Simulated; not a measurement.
# H5NO3Si: a spread of methods and bases

Aim: run H5NO3Si under a spread of inputs, and see what each costs and gives.

The runs use an electronic-structure code, Gaussian basis; the settings change from run to run.

## (1) The relaxed structure

The geometry comes from an earlier relaxation with PBE0-D4 in a triple-zeta def2 set; it is a stationary point, not always the lowest conformer.

SMILES `N[Si](O)(O)O`, 10 atoms, charge 0, spin multiplicity 1.

Atoms are counted from 1 here; the program's logs count them from 0.

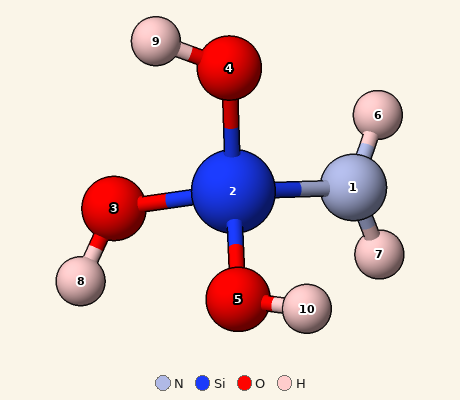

The geometry (nitrogen light blue, silicon blue, oxygen red, hydrogen pink); atoms are numbered from 1 in the order of the file.

## (2) wB97/def2-TZVPP

This run has the search for lower states set to light.

in.yaml reads:

```yaml
crystal:
  periodic: [false, false, false]
  atoms:
    - {symbol: N, position_ang: [1.056241, -1.087026, 0.091188]}
    - {symbol: Si, position_ang: [-0.160132, 0.094495, 0.023328]}
    - {symbol: O, position_ang: [-0.099921, 1.343267, 1.085388]}
    - {symbol: O, position_ang: [-1.526140, -0.744125, 0.341410]}
    - {symbol: O, position_ang: [-0.097441, 0.839222, -1.438325]}
    - {symbol: H, position_ang: [0.975717, -1.846491, 0.746417]}
    - {symbol: H, position_ang: [2.016609, -0.859756, -0.102561]}
    - {symbol: H, position_ang: [0.175745, 2.184976, 0.720394]}
    - {symbol: H, position_ang: [-2.237229, -0.235964, 0.733755]}
    - {symbol: H, position_ang: [-0.020551, 0.260303, -2.197993]}
basis:
  gaussian: {orbitals: def2-TZVPP}
hamiltonian: {xc: {name: wB97}}
scf: {lower_state_search: light}
output: {forces: true}
```

Started as:

```
> dft run in.yaml --threads 4 --pin off --events-out ev --progress --plain --max-ram 10444MiB
```

The program printed, cut to the lines that bear on the results:

```text
Functional definition: wB97
  name "wB97"
  cite "Chai & Head-Gordon, J. Chem. Phys. 128, 084106 (2008) doi:10.1063/1.2834918"
  cite "Becke, J. Chem. Phys. 107, 8554 (1997) doi:10.1063/1.475007"
[...]
  # The coefficients of nought are those of the uniform gas.
[...]
      + integral(e_c_pw_opposite_spin*poly(b97_u_opposite, 1, cos1, cos2, cos3, cos4))
1191 factors; their error is unknown
376 factors; integrals over basis functions are off by at most 2.0e-5 eV
[...]
mean field -15598.06504899 eV, -573.2183178020 hartree, gradient 2.2e-5 eV, S^2 0.000000; 0 other end points of the search recorded, 0 dependent functions left out
[...]
reference -15598.06503930 eV, -573.2183174460 hartree; 25, 25 occupied and 211, 211 virtual orbitals, 1191 factors
Total energy: -15598.06503930 eV, -573.2183174460 hartree
Atom 0 at     1.056241    -1.087026     0.091188 Å, force     0.113137    -0.049449     0.040331 eV/Å
Atom 1 at    -0.160132     0.094495     0.023328 Å, force     0.076888    -0.107197     0.024848 eV/Å
Atom 2 at    -0.099921     1.343267     1.085388 Å, force     0.056533     0.225493     0.041170 eV/Å
Atom 3 at    -1.526140    -0.744125     0.341410 Å, force    -0.245268     0.018365     0.088130 eV/Å
Atom 4 at    -0.097441     0.839222    -1.438325 Å, force     0.010361    -0.020758    -0.244824 eV/Å
Atom 5 at     0.975717    -1.846491     0.746417 Å, force     0.009955     0.007765    -0.027310 eV/Å
Atom 6 at     2.016609    -0.859756    -0.102561 Å, force    -0.009367    -0.024511     0.000573 eV/Å
Atom 7 at     0.175745     2.184976     0.720394 Å, force    -0.032748    -0.053129     0.075625 eV/Å
Atom 8 at    -2.237229    -0.235964     0.733755 Å, force     0.023631    -0.089331    -0.032571 eV/Å
Atom 9 at    -0.020551     0.260303    -2.197993 Å, force    -0.003122     0.092752     0.034028 eV/Å
Dipole moment:     0.202981     0.039465    -0.097340 e Å
```

Run time: 2.1 s. Hardware: 4 threads of AMD EPYC 9R45, shared host.

Largest force 0.261 eV/Å, dipole 1.10 D.

## (3) CAM-B3LYP/def2-SVPD

Options: charge +1, multiplicity 2, restricted open-shell orbitals, a grid of angular degree 11, D4 dispersion.

in.yaml: that of step 2 with these lines changed.

```diff
@@ -14,5 +14,6 @@
 basis:
-  gaussian: {orbitals: def2-TZVPP}
-hamiltonian: {xc: {name: wB97}}
-scf: {lower_state_search: light}
+  gaussian: {orbitals: def2-SVPD, final_grid: {core_spheres: 5, valence_spheres: 4, degree: 11}}
+total_charge: 1
+magnetization: {spin_polarized: false, initial_magnetization: 1}
+hamiltonian: {xc: {name: CAM-B3LYP}, dispersion: d4}
 output: {forces: true}
```

Same command.

The program printed, cut to the lines that bear on the results:

```text
Functional definition: CAM-B3LYP
  name "CAM-B3LYP"
  cite "Yanai, Tew & Handy, Chem. Phys. Lett. 393, 51 (2004) doi:10.1016/j.cplett.2004.06.011"
  cite "Iikura, Tsuneda, Yanai & Hirao, J. Chem. Phys. 115, 3540 (2001) doi:10.1063/1.1383587"
  cite "Becke, Phys. Rev. A 38, 3098 (1988) doi:10.1103/PhysRevA.38.3098"
  cite "Lee, Yang & Parr, Phys. Rev. B 37, 785 (1988) doi:10.1103/PhysRevB.37.785"
  cite "Vosko, Wilk & Nusair, Can. J. Phys. 58, 1200 (1980) doi:10.1139/p80-159"
[...]
  # Exact exchange under (alpha + beta erf(omega r))/r, Becke's under what is left of 1/r.
[...]
1287 factors; their error is unknown
543 factors; integrals over basis functions are off by at most 1.1e-5 eV
[...]
mean field -15575.01472254 eV, -572.3712339292 hartree, gradient 2.0e-5 eV, S^2 0.750000; 4 other end points of the search recorded, 0 dependent functions left out
[...]
Atom 0 at     1.056241    -1.087026     0.091188 Å, force     1.497304    -0.521810     1.013358 eV/Å
Atom 1 at    -0.160132     0.094495     0.023328 Å, force    -4.377336     3.101010    -0.987936 eV/Å
Atom 2 at    -0.099921     1.343267     1.085388 Å, force     0.625343    -1.063245     0.152457 eV/Å
Atom 3 at    -1.526140    -0.744125     0.341410 Å, force     1.173921    -0.425339     0.002040 eV/Å
Atom 4 at    -0.097441     0.839222    -1.438325 Å, force     0.687258    -0.711342     0.569204 eV/Å
Atom 5 at     0.975717    -1.846491     0.746417 Å, force    -0.121849    -1.195330     0.328177 eV/Å
Atom 6 at     2.016609    -0.859756    -0.102561 Å, force     0.990090    -0.034898    -0.514337 eV/Å
Atom 7 at     0.175745     2.184976     0.720394 Å, force     0.255371     0.675151     0.023294 eV/Å
Atom 8 at    -2.237229    -0.235964     0.733755 Å, force    -0.549950     0.062583     0.155416 eV/Å
Atom 9 at    -0.020551     0.260303    -2.197993 Å, force    -0.180152     0.113221    -0.741674 eV/Å
Dipole moment:     0.890263    -0.566741    -0.022781 e Å
```

Run time: 2.4 s. Hardware: 4 threads of AMD EPYC 9R45, shared host; peak memory 0.64 GiB.

Largest force 5.455 eV/Å.

## (4) B2PLYP/def2-SVP

Set apart from the defaults: multiplicity 3, a point charge of 0.50 e beside it.

in.yaml: that of step 3 with these lines changed.

```diff
@@ -14,6 +14,4 @@
 basis:
-  gaussian: {orbitals: def2-SVPD, final_grid: {core_spheres: 5, valence_spheres: 4, degree: 11}}
-total_charge: 1
-magnetization: {spin_polarized: false, initial_magnetization: 1}
-hamiltonian: {xc: {name: CAM-B3LYP}, dispersion: d4}
-output: {forces: true}
+  gaussian: {orbitals: def2-SVP, point_charges: [{charge: 0.50, position_ang: [6.715, -0.645, 0.489]}]}
+magnetization: {spin_polarized: true, initial_magnetization: 2}
+hamiltonian: {xc: {name: B2PLYP}}
```

The command is unchanged.

The program printed, cut to the lines that bear on the results:

```text
Functional definition: B2PLYP
  name "B2PLYP"
  cite "Grimme, J. Chem. Phys. 124, 034108 (2006) doi:10.1063/1.2148954"
  cite "Becke, Phys. Rev. A 38, 3098 (1988) doi:10.1103/PhysRevA.38.3098"
  cite "Lee, Yang & Parr, Phys. Rev. B 37, 785 (1988) doi:10.1103/PhysRevB.37.785"
[...]
957 factors; integrals over basis functions are off by at most 1.2e-3 eV
[...]
mean field -15562.18120325 eV, -571.8996107940 hartree, gradient 8.6e-6 eV, S^2 2.004294; 0 other end points of the search recorded, 0 dependent functions left out
9 core orbitals not correlated: weight in the atoms' cores, before any rotation towards them, 1.000 or more for the frozen orbitals, at most 0.000 for the correlated occupied ones
reference -15562.18135806 eV, -571.8996164834 hartree; 17, 15 occupied and 73, 75 virtual orbitals, 957 factors
second order -26.27911719 eV of doubles, -0.00000000 eV of singles
Total energy: -15569.27671970 eV, -572.1603662143 hartree
```

Wall time 0.85 s (4 threads of AMD EPYC 9R45, shared host).

⟨S²⟩ 2.004.

## (5) r2SCANh/6-31++G**

in.yaml: that of step 4 with these lines changed.

```diff
@@ -14,4 +14,3 @@
 basis:
-  gaussian: {orbitals: def2-SVP, point_charges: [{charge: 0.50, position_ang: [6.715, -0.645, 0.489]}]}
-magnetization: {spin_polarized: true, initial_magnetization: 2}
-hamiltonian: {xc: {name: B2PLYP}}
+  gaussian: {orbitals: "6-31++G**"}
+hamiltonian: {xc: {name: r2SCANh}}
```

Launched as before.

The program printed, cut to the lines that bear on the results:

```text
Functional definition: r2SCANh
  name "r2SCANh"
  cite "Bursch, Neugebauer, Ehlert & Grimme, J. Chem. Phys. 156, 134105 (2022) doi:10.1063/5.0086040"
  cite "Furness, Kaplan, Ning, Perdew & Sun, J. Phys. Chem. Lett. 11, 8208 (2020) doi:10.1021/acs.jpclett.0c02405"
  cite "Furness, Kaplan, Ning, Perdew & Sun, J. Phys. Chem. Lett. 11, 9248 (2020) doi:10.1021/acs.jpclett.0c03077"
  parent r2scan
[...]
1213 factors; their error is unknown
[...]
mean field -15590.29096573 eV, -572.9326255117 hartree, gradient 1.9e-5 eV, S^2 0.000000; 0 other end points of the search recorded, 0 dependent functions left out
reference -15590.29099687 eV, -572.9326266561 hartree; 25, 25 occupied and 104, 104 virtual orbitals, 1213 factors
Total energy: -15590.29099687 eV, -572.9326266561 hartree
```

Run time: 0.9 s. Hardware: 4 threads of AMD EPYC 9R45, shared host.

## (6) RPBE/aug-pcseg-2

Options: charge +1, multiplicity 2, D3(BJ) with three-body dispersion, the search for lower states set to full.

in.yaml: that of step 5 with these lines changed.

```diff
@@ -14,3 +14,7 @@
 basis:
-  gaussian: {orbitals: "6-31++G**"}
-hamiltonian: {xc: {name: r2SCANh}}
+  gaussian: {orbitals: aug-pcseg-2}
+total_charge: 1
+magnetization: {spin_polarized: true, initial_magnetization: 1}
+hamiltonian: {xc: {name: RPBE}, dispersion: d3bjatm}
+scf: {lower_state_search: full}
+output: {forces: true}
```

The command is unchanged.

The program printed, cut to the lines that bear on the results:

```text
Functional definition: RPBE
  name "RPBE"
  cite "Hammer, Hansen & Nørskov, Phys. Rev. B 59, 7413 (1999) doi:10.1103/PhysRevB.59.7413"
  cite "Perdew, Burke & Ernzerhof, Phys. Rev. Lett. 77, 3865 (1996) doi:10.1103/PhysRevLett.77.3865"
[...]
1412 factors; their error is unknown
[...]
mean field -15588.55349293 eV, -572.8687745643 hartree, gradient 9.6e-6 eV, S^2 0.753652; 8 other end points of the search recorded, 0 dependent functions left out
[...]
reference -15588.55354980 eV, -572.8687766540 hartree; 25, 24 occupied and 324, 325 virtual orbitals, 1412 factors
Total energy: -15589.61232404 eV, -572.9076858897 hartree
Atom 0 at     1.056241    -1.087026     0.091188 Å, force     0.677903    -0.148085     0.576621 eV/Å
Atom 1 at    -0.160132     0.094495     0.023328 Å, force    -2.095847     1.302371    -0.851958 eV/Å
Atom 2 at    -0.099921     1.343267     1.085388 Å, force     0.352450    -0.747905     0.640276 eV/Å
Atom 3 at    -1.526140    -0.744125     0.341410 Å, force     0.778966    -0.524484     0.088107 eV/Å
Atom 4 at    -0.097441     0.839222    -1.438325 Å, force     0.300096     0.056888     0.423816 eV/Å
Atom 5 at     0.975717    -1.846491     0.746417 Å, force    -0.096452    -0.952517     0.210589 eV/Å
Atom 6 at     2.016609    -0.859756    -0.102561 Å, force     0.800567     0.097828    -0.215339 eV/Å
Atom 7 at     0.175745     2.184976     0.720394 Å, force     0.232394     0.897463    -0.190006 eV/Å
Atom 8 at    -2.237229    -0.235964     0.733755 Å, force    -0.819038     0.253748     0.147717 eV/Å
Atom 9 at    -0.020551     0.260303    -2.197993 Å, force    -0.131038    -0.235308    -0.829822 eV/Å
Dipole moment:     0.549411    -0.261956    -0.025314 e Å
```

Run time: 13 s. Hardware: 4 threads of AMD EPYC 9R45, shared host; peak memory 1.7 GiB.

Largest force 2.610 eV/Å, ⟨S²⟩ 0.754.

(Continued in part 2 of 2.)
